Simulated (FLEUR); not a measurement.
**EuO: a list in the functional**

Aim: see how far the moments and order energies of EuO move with the functional, and what each set costs.

Calculated with FLEUR MaX-R8.1; several functionals, all with U = 6.7 eV, J = 0.7 eV on Eu f; all-electron FLAPW, Dirac cores, scalar-relativistic bands.

### 1. The starting structure

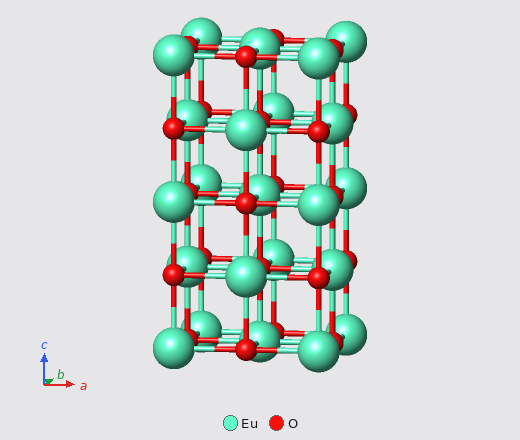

Start, viewed slightly off an axis; europium green, oxygen red. 1×1×2 cells are drawn. This picture shows the conventional cell, with its axes. Some periodic images of atoms are drawn too.

As a file:

```xyz
2
Lattice="0.0000 2.5720 2.5720 2.5720 0.0000 2.5720 2.5720 2.5720 0.0000" Properties=species:S:1:pos:R:3 pbc="T T T"
Eu    0.0000    0.0000    0.0000
O     2.5720    2.5720    2.5720
```

### 2. Set 1 (LDA (VWN)), start ferro +

Each set takes another functional on the same cell and mesh.

inpgen writes inp.xml from crystal.txt; cutoffs, mixing, functional, smearing and local orbitals are then set in the file. The k list default-1 (kpts.xml, not shown) is a Γ-centred 8×8×8 mesh; where the ranks do not divide the number of points, some are split in two of half the weight.

Input file inp.xml:

```
<?xml version="1.0" encoding="UTF-8" standalone="no"?>
<fleurInput fleurInputVersion="0.39">
   <comment>
      EuO
   </comment>
   <calculationSetup>
      <cutoffs Kmax="3.6" Gmax="10.8" GmaxXC="10.8" numbands="0"/>
      <scfLoop itmax="130" minDistance="0.0001" maxIterBroyd="15" imix="Anderson" alpha="0.05" precondParam="0.0" spinf="2.0" sdNocoIR="T"/>
      <coreElectrons ctail="T" frcor="F" kcrel="0" coretail_lmax="0"/>
      <xcFunctional name="vwn" relativisticCorrections="F"/>
      <magnetism jspins="2"/>
      <soc l_soc="F" theta="0.0" phi="0.0" spav="F"/>
      <expertModes spex="0" secvar="F"/>
      <geometryOptimization l_f="F" forcealpha="1.0" forcemix="BFGS" epsdisp="0.00001" epsforce="0.00001"/>
      <ldaU l_linMix="F" mixParam="0.05" spinf="1.0"/>
   </calculationSetup>
   <cell>
      <bzIntegration valenceElectrons="23.0" mode="hist" fermiSmearingEnergy="0.00110248">
         <kPointListSelection listName="default-1"/>
         <xi:include xmlns:xi="http://www.w3.org/2001/XInclude" href="kpts.xml"> </xi:include>
      </bzIntegration>
      <xi:include xmlns:xi="http://www.w3.org/2001/XInclude" href="sym.xml"> </xi:include>
      <bulkLattice scale="1.0">
         <bravaisMatrix>
            <row-1>    0.0000000000000000     4.8602811061649698     4.8602811061649698</row-1>
            <row-2>    4.8602811061649698     0.0000000000000000     4.8602811061649698</row-2>
            <row-3>    4.8602811061649698     4.8602811061649698     0.0000000000000000</row-3>
         </bravaisMatrix>
      </bulkLattice>
   </cell>
   <atomSpecies>
      <species name="Europium (7.000" element="Eu" atomicNumber="63">
         <mtSphere radius="2.8" gridPoints="925" logIncrement="0.014"/>
         <atomicCutoffs lmax="10" lnonsphr="8"/>
         <electronConfig flipSpins="F">
            <coreConfig>(1s1/2) (2s1/2) (2p1/2) (2p3/2) (3s1/2) (3p1/2) (3p3/2) (4s1/2) (3d3/2) (3d5/2) (4p1/2) (4p3/2) (4d3/2) (4d5/2)</coreConfig>
            <valenceConfig>(5s1/2) (5p1/2) (5p3/2) (6s1/2) (4f5/2) (4f7/2)</valenceConfig>
            <stateOccupation state="(4f5/2)" spinUp="3.0" spinDown="0.0"/>
            <stateOccupation state="(4f7/2)" spinUp="4.0" spinDown="0.0"/>
         </electronConfig>
         <energyParameters s="6" p="6" d="5" f="4"/>
         <ldaU l="3" U="6.7" J="0.7" l_amf="F"/>
         <lo type="SCLO" l="0" n="5" eDeriv="0"/>
         <lo type="SCLO" l="1" n="5" eDeriv="0"/>
      </species>
      <species name="Oxygen (O)" element="O" atomicNumber="8">
         <mtSphere radius="1.71" gridPoints="565" logIncrement="0.019"/>
         <atomicCutoffs lmax="6" lnonsphr="4"/>
         <electronConfig flipSpins="F">
            <coreConfig>(1s1/2)</coreConfig>
            <valenceConfig>(2s1/2) (2p1/2) (2p3/2)</valenceConfig>
            <stateOccupation state="(2p1/2)" spinUp="0.666667" spinDown="0.666667"/>
            <stateOccupation state="(2p3/2)" spinUp="1.333333" spinDown="1.333333"/>
         </electronConfig>
         <energyParameters s="2" p="2" d="3" f="4"/>
      </species>
   </atomSpecies>
   <atomGroups>
      <atomGroup species="Europium (7.000">
         <relPos label="                   1">.0000000000 .0000000000 .0000000000</relPos>
         <force calculate="T" relaxXYZ="TTT"/>
      </atomGroup>
      <atomGroup species="Oxygen (O)">
         <relPos label="                   2">1.000/2.000 1.000/2.000 1.000/2.000</relPos>
         <force calculate="T" relaxXYZ="TTT"/>
      </atomGroup>
   </atomGroups>
   <output dos="F" band="F" slice="F">
      <bandDOS minEnergy="-.5*Htr" maxEnergy="0.5*Htr" sigma="0.015" storeEVData="T"/>
      <plotting iplot="0" polar="F">
         <plot TwoD="T" vec1="  1.0  0.0  0.0" vec2="  0.0  1.0  0.0" vec3="  0.0  0.0  1.0" zero="  0.0  0.0  0.0" file="plot"/>
      </plotting>
      <moessbauerParams electricFieldGradient="F" isomerShift="F" coreHyperfine="F" valenceHyperfine="F"/>
   </output>
</fleurInput>
```

Input file crystal.txt:

```
EuO
&input film=F cartesian=F /
0.00000000000  2.57195000000  2.57195000000
2.57195000000  0.00000000000  2.57195000000
2.57195000000  2.57195000000  0.00000000000
1.8897261246
1.0 1.0 1.0

2
63 0.00000000000  0.00000000000  0.00000000000 : 7.000
8 0.50000000000  0.50000000000  0.50000000000

&kpt div1=8 div2=8 div3=8 gamma=T /
```

Launch:

```sh
> OMP_NUM_THREADS=1 inpgen -f crystal.txt > inpgen.log  # inp.xml is then edited as shown
> OMP_NUM_THREADS=1 mpirun -n 2 fleur_MPI > fleur.log
```

Log:

```text
Welcome to FLEUR        (www.flapw.de)
      MaX-Release 8.1          (www.max-centre.eu)

 ========== k-point set info ==========
 Selected k-point list: default-1
 k-point list type: mesh
 0 x 0 x 0
 Number of k points: 30

 ------------Calculation Setup---------------------------
 Number of MPI-tasks      :            2
 Number of PE/node        :            2
 Number of OMP-threads    :            1
 k-points in parallel     :            2
 pe's per k-point         :            1
 No of k-point loops      :           15
 Eigenvalue solver        :       lapack
 Number of basis functions:          202
 Approximate size of matrices (H+S) per k-point:         0.001 GB
 --------------------------------------------------------
 no density matrix found ... skipping LDA+U
 Reset of history
 Iteration:     1   Distance:      53.67707364 me/bohr^3
 Iteration:     2   Distance:      15.05768098 me/bohr^3
 Iteration:     3   Distance:      12.60800084 me/bohr^3
 Iteration:     4   Distance:      21.16216400 me/bohr^3
 Iteration:     5   Distance:       5.14485545 me/bohr^3
 Iteration:     6   Distance:       5.58941971 me/bohr^3
 Iteration:     7   Distance:       2.72915650 me/bohr^3
 Iteration:     8   Distance:       1.16880954 me/bohr^3
 Iteration:     9   Distance:       0.91802991 me/bohr^3
 Iteration:    10   Distance:       0.18228779 me/bohr^3
 Iteration:    11   Distance:       0.05718643 me/bohr^3
 Iteration:    12   Distance:       0.04247875 me/bohr^3
 Iteration:    13   Distance:       0.02266687 me/bohr^3
 Iteration:    14   Distance:       0.02173513 me/bohr^3
 Iteration:    15   Distance:       0.00521748 me/bohr^3
 Iteration:    16   Distance:       0.00205336 me/bohr^3
 Iteration:    17   Distance:       0.00168122 me/bohr^3
 Iteration:    18   Distance:       0.00070572 me/bohr^3
 Iteration:    19   Distance:       0.00018755 me/bohr^3
 Iteration:    20   Distance:       0.00002230 me/bohr^3

 ********************************************************************
 Run finished successfully
 Stop message:
   all done
 ********************************************************************

--- out.xml (last complete iteration) ---
<iteration numberForCurrentRun="   20" overallNumber="   20">
         [... left out ...]
         <bandgap value="0.1787646402" units="eV"/>
         <sumValenceSingleParticleEnergies value="-1.8392846313" units="Htr"/>
         <FermiEnergy value="0.2999388600" units="Htr"/>
         <valenceDensity>
            <mtCharges spin="1">
               <mtCharge atomType="1" total="11.1192489" s="1.0483229" p="2.9495645" d="0.2350170" f="6.8772180"/>
               <mtCharge atomType="2" total="2.6466940" s="0.8222717" p="1.8196861" d="0.0039658" f="0.0006450"/>
            </mtCharges>
            <mtCharges spin="2">
               <mtCharge atomType="1" total="4.1752246" s="1.0398555" p="2.9170054" d="0.1722633" f="0.0369000"/>
               <mtCharge atomType="2" total="2.7355758" s="0.8282549" p="1.9050938" d="0.0018250" f="0.0003296"/>
            </mtCharges>
            <spinDependentCharge spin="1" total="15.0000000" interstitial="1.2340572" mtSpheres="13.7659428"/>
            <spinDependentCharge spin="2" total="8.0000000" interstitial="1.0891997" mtSpheres="6.9108003"/>
            <totalCharge value="23.0000000000"/>
         </valenceDensity>
         [... left out ...]
         <magneticMomentsInMTSpheres units="muBohr">
            <globalMagMoment atomType="1" vec="0.00000   0.00000   6.94403"/>
            <localMagMoment atomType="1" vec="0.00000   0.00000   6.94403"/>
            <globalMagMoment atomType="2" vec="0.00000   0.00000  -0.08888"/>
            <localMagMoment atomType="2" vec="0.00000   0.00000  -0.08888"/>
         </magneticMomentsInMTSpheres>
         [... left out ...]
         <totalEnergy value="   -10920.0447436162" units="Htr">
            <sumOfEigenvalues value="    -6701.9886907477">
               <coreElectrons value="-6700.1494061164"/>
               <valenceElectrons value="-1.8392846313"/>
            </sumOfEigenvalues>
            <densityCoulombPotentialIntegral value="-18241.6466052627"/>
            <densityEffectivePotentialIntegral value="-18565.9044608776"/>
            <chargeDenXCDenIntegral value="-244.4288731337"/>
            <FockExchangeEnergyValence value="0.0000000000"/>
            <FockExchangeEnergyCore value="0.0000000000"/>
         [... left out ...]
            <dftUCorrection value="-0.7449430510"/>
            <tkbTimesEntropy value="0.0000030951"/>
            <freeEnergy value="-10920.0447467114"/>
            <extrapolationTo0K value="-10920.0447451638"/>
         </totalEnergy>
         [... left out ...]
         <ldaUDensityMatrixConvergence>
            <distance spin="1" distance="0.000001"/>
            <distance spin="2" distance="0.000000"/>
         </ldaUDensityMatrixConvergence>
         <densityConvergence units="me/bohr^3">
            <chargeDensity spin="1" distance="0.0000182767"/>
            <chargeDensity spin="2" distance="0.0000126513"/>
            <overallChargeDensity distance="0.0000223002"/>
            <spinDensity distance="0.0000221559"/>
         </densityConvergence>
      </iteration>
```

It took 13 s on 2 MPI ranks of Intel Xeon Platinum 8488C (Sapphire Rapids), shared host; peak memory 0.13 GiB.

Spin moment in the muffin-tin sphere by atom:

```
atom  spin moment in the muffin-tin sphere (μB)
 Eu1                                       6.94
  O2                                      -0.09
```

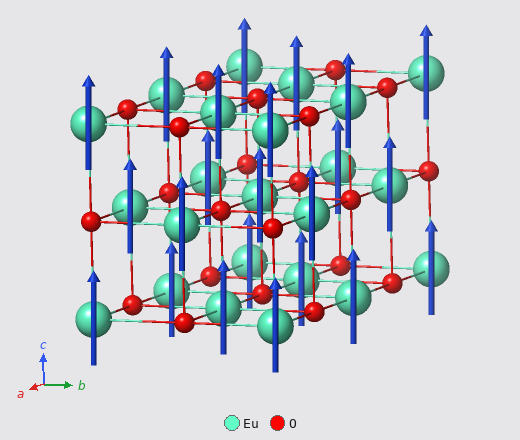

Spin moment in the muffin-tin sphere as arrows, the longest 6.94 μB. Up and down stand for the sign. Arrows give size and sign along the axis of quantisation, drawn up and down the page. 2×1×1 conventional cells are drawn. Some periodic images of atoms are drawn too.

Numbers from this step:

| Quantity | Value |
| --- | --- |
| free energy | -297149.5554 eV |
| program's band gap on this mesh (in a metal only a level spacing) | 0.1788 eV |
| magnetization | 7 μB |
| final state | ferromagnetic, with opposed induced moments |

After 20 cycles the largest moment stands at 6.94 μB.

### 3. Set 1 (LDA (VWN)), start antiferro q=(0,1/2,1/2) +-

The second start gives the energy difference between the two end states, the quantity that is followed from set to set. Its q is in fractions of the primitive cell's reciprocal vectors.

The k list default-1 (kpts.xml, not shown) is a Γ-centred 8×4×8 mesh.

Edit inp.xml of step 2 so:

```diff
@@ -17,3 +17,3 @@
    <cell>
-      <bzIntegration valenceElectrons="23.0" mode="hist" fermiSmearingEnergy="0.00110248">
+      <bzIntegration valenceElectrons="46.0" mode="hist" fermiSmearingEnergy="0.00110248">
          <kPointListSelection listName="default-1"/>
@@ -25,4 +25,4 @@
             <row-1>    0.0000000000000000     4.8602811061649698     4.8602811061649698</row-1>
-            <row-2>    4.8602811061649698     0.0000000000000000     4.8602811061649698</row-2>
-            <row-3>    4.8602811061649698     4.8602811061649698     0.0000000000000000</row-3>
+            <row-2>    9.7205622123299396     0.0000000000000000     9.7205622123299396</row-2>
+            <row-3>    9.7205622123299396     4.8602811061649698     4.8602811061649698</row-3>
          </bravaisMatrix>
@@ -39,2 +39,16 @@
             <stateOccupation state="(4f7/2)" spinUp="4.0" spinDown="0.0"/>
+         </electronConfig>
+         <energyParameters s="6" p="6" d="5" f="4"/>
+         <ldaU l="3" U="6.7" J="0.7" l_amf="F"/>
+         <lo type="SCLO" l="0" n="5" eDeriv="0"/>
+         <lo type="SCLO" l="1" n="5" eDeriv="0"/>
+      </species>
+      <species name="Europium (-7.000" element="Eu" atomicNumber="63">
+         <mtSphere radius="2.8" gridPoints="925" logIncrement="0.014"/>
+         <atomicCutoffs lmax="10" lnonsphr="8"/>
+         <electronConfig flipSpins="F">
+            <coreConfig>(1s1/2) (2s1/2) (2p1/2) (2p3/2) (3s1/2) (3p1/2) (3p3/2) (4s1/2) (3d3/2) (3d5/2) (4p1/2) (4p3/2) (4d3/2) (4d5/2)</coreConfig>
+            <valenceConfig>(5s1/2) (5p1/2) (5p3/2) (6s1/2) (4f5/2) (4f7/2)</valenceConfig>
+            <stateOccupation state="(4f5/2)" spinUp="0.0" spinDown="3.0"/>
+            <stateOccupation state="(4f7/2)" spinUp="0.0" spinDown="4.0"/>
          </electronConfig>
@@ -62,4 +76,12 @@
       </atomGroup>
+      <atomGroup species="Europium (-7.000">
+         <relPos label="                   2">.0000000000 1.000/2.000 .0000000000</relPos>
+         <force calculate="T" relaxXYZ="TTT"/>
+      </atomGroup>
       <atomGroup species="Oxygen (O)">
-         <relPos label="                   2">1.000/2.000 1.000/2.000 1.000/2.000</relPos>
+         <relPos label="                   3">1.000/2.000 .0000000000 1.000/2.000</relPos>
+         <force calculate="T" relaxXYZ="TTT"/>
+      </atomGroup>
+      <atomGroup species="Oxygen (O)">
+         <relPos label="                   4">1.000/2.000 1.000/2.000 1.000/2.000</relPos>
          <force calculate="T" relaxXYZ="TTT"/>
```

Input file crystal.txt:

```
EuO
&input film=F cartesian=F /
0.00000000000  2.57195000000  2.57195000000
5.14390000000  0.00000000000  5.14390000000
5.14390000000  2.57195000000  2.57195000000
1.8897261246
1.0 1.0 1.0

4
63 0.00000000000  0.00000000000  0.00000000000 : 7.000
63 0.00000000000  0.50000000000  0.00000000000 : -7.000
8 0.50000000000  0.00000000000  0.50000000000
8 0.50000000000  0.50000000000  0.50000000000

&kpt div1=8 div2=4 div3=8 gamma=T /
```

Log:

```text
[banner, memory and clock lines left out]
Welcome to FLEUR        (www.flapw.de)
      MaX-Release 8.1          (www.max-centre.eu)

 ========== k-point set info ==========
 Selected k-point list: default-1
 k-point list type: mesh
 8 x 4 x 8
 Number of k points: 78

 [... set-up left out ...]
 no density matrix found ... skipping LDA+U
 Reset of history
 Iteration:     1   Distance:      55.91893079 me/bohr^3
 Iteration:     2   Distance:      19.41487039 me/bohr^3
 Iteration:     3   Distance:      14.41060326 me/bohr^3
 Iteration:     4   Distance:      10.95460672 me/bohr^3
 Iteration:     5   Distance:      12.23824916 me/bohr^3
 Iteration:     6   Distance:      12.94777541 me/bohr^3
 Iteration:     7   Distance:       6.76879057 me/bohr^3
 Iteration:     8   Distance:       3.19161258 me/bohr^3
[... lines left out ...]
 Iteration:    17   Distance:       0.01031968 me/bohr^3
 Iteration:    18   Distance:       0.00674077 me/bohr^3
 Iteration:    19   Distance:       0.00199145 me/bohr^3
 Iteration:    20   Distance:       0.00088013 me/bohr^3
 Iteration:    21   Distance:       0.00067882 me/bohr^3
 Iteration:    22   Distance:       0.00005689 me/bohr^3

 ********************************************************************
 Run finished successfully
 Stop message:
   all done
 ********************************************************************

--- out.xml (last complete iteration) ---
<iteration numberForCurrentRun="   22" overallNumber="   22">
         [... left out ...]
         <bandgap value="0.5844534581" units="eV"/>
         <sumValenceSingleParticleEnergies value="-3.6350756948" units="Htr"/>
         <FermiEnergy value="0.2932090457" units="Htr"/>
         [... left out ...]
         <magneticMomentsInMTSpheres units="muBohr">
            <globalMagMoment atomType="1" vec="0.00000   0.00000   6.91193"/>
            <globalMagMoment atomType="2" vec="0.00000   0.00000  -6.91193"/>
            <globalMagMoment atomType="3" vec="0.00000   0.00000   0.02989"/>
            <globalMagMoment atomType="4" vec="0.00000   0.00000  -0.02989"/>
         </magneticMomentsInMTSpheres>
         [... left out ...]
         <totalEnergy value="   -21840.0878732002" units="Htr">
            <sumOfEigenvalues value="   -13403.6928210962">
               <coreElectrons value="-13400.0577454014"/>
               <valenceElectrons value="-3.6350756948"/>
            </sumOfEigenvalues>
         [... left out ...]
            <freeEnergy value="-21840.0878732002"/>
            <extrapolationTo0K value="-21840.0878732002"/>
         </totalEnergy>
         [... left out ...]
         <ldaUDensityMatrixConvergence>
            <distance spin="1" distance="0.000002"/>
            <distance spin="2" distance="0.000002"/>
         </ldaUDensityMatrixConvergence>
         <densityConvergence units="me/bohr^3">
            <chargeDensity spin="1" distance="0.0000381732"/>
            <chargeDensity spin="2" distance="0.0000381734"/>
            <overallChargeDensity distance="0.0000568889"/>
            <spinDensity distance="0.0000509161"/>
         </densityConvergence>
      </iteration>
```

Elapsed: 2.1 min, on 2 MPI ranks; peak memory 0.26 GiB; 4.2 min of CPU time.

Spin moment in the muffin-tin sphere by atom:

```
atom  spin moment in the muffin-tin sphere (μB)
 Eu1                                       6.91
 Eu2                                      -6.91
  O3                                       0.03
  O4                                      -0.03
```

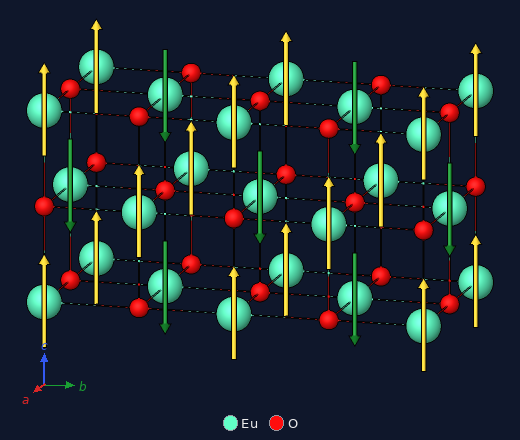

Spin moment in the muffin-tin sphere as arrows, the longest 6.91 μB. Up and down stand for the sign. Arrows give size and sign along the axis of quantisation, drawn up and down the page. The two directions have two colours. 1×2×1 conventional cells are drawn. Some periodic images of atoms are drawn too.

Numbers from this step:

```
free energy                                                       : -594299.0668 eV
program's band gap on this mesh (in a metal only a level spacing) : 0.5845 eV
magnetization                                                     : 0 μB
final state                                                       : antiferromagnetic
```

This start lies +22.0 meV a seeded atom from the first; its largest moment is 6.91 μB.

(Part 1 of 4 ends here.)

[Logs and program files are shortened in this print: banners, set-up blocks, solver, clock and traceback lines can be left out without a mark of their own.]

[Logs are printed without paths, hosts, clocks, repeated set-up lines and the standing remarks that a program may print on its own settings, such as how far it seeks lower states.]

[Hosts, paths, dates, database ids (printed as entryN), source tags and the programs' standing remarks are cut or masked in the printed files.]

[Where a cell is said to come from a database of computed structures, the database is the Materials Project.]
